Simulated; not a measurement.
# How the lattice of BaHg takes up heat

BaHg (space group Pm3̄m, No. 221), with a = 4.088 Å. The phonons behind the curve were computed with PBEsol by density-functional perturbation theory on 4 × 4 × 4 wavevectors (a plane-wave cutoff of 420 eV and 12 × 12 × 12 k-points), at the computed lattice constants.

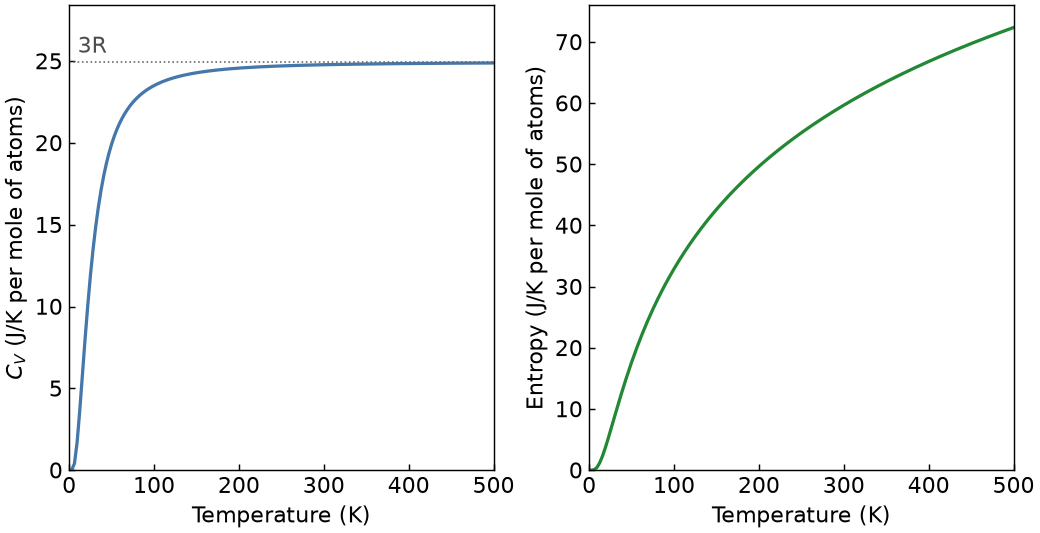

At 300 K the heat capacity is 24.8 J/K per mole of atoms, 99 % of the classical 3R = 24.9. Half of 3R is reached at 26 K and 90 % at 75 K. The highest phonon frequency is 88 cm⁻¹, which corresponds to 126 K: far below that temperature the stiffest modes are hardly excited. The vibrational entropy at 300 K is 59.6 J/K per mole of atoms. All of this is harmonic, at constant volume.

Whether BaHg takes this structure at room conditions isn't tested here.

The run (DFPT phonons, PBEsol, BaHg, 2 atoms, k-mesh 12×12×12, cutoff 420 eV, q-mesh 4×4×4) took 9.8 min on 4 threads of Arm Neoverse V1, shared host.
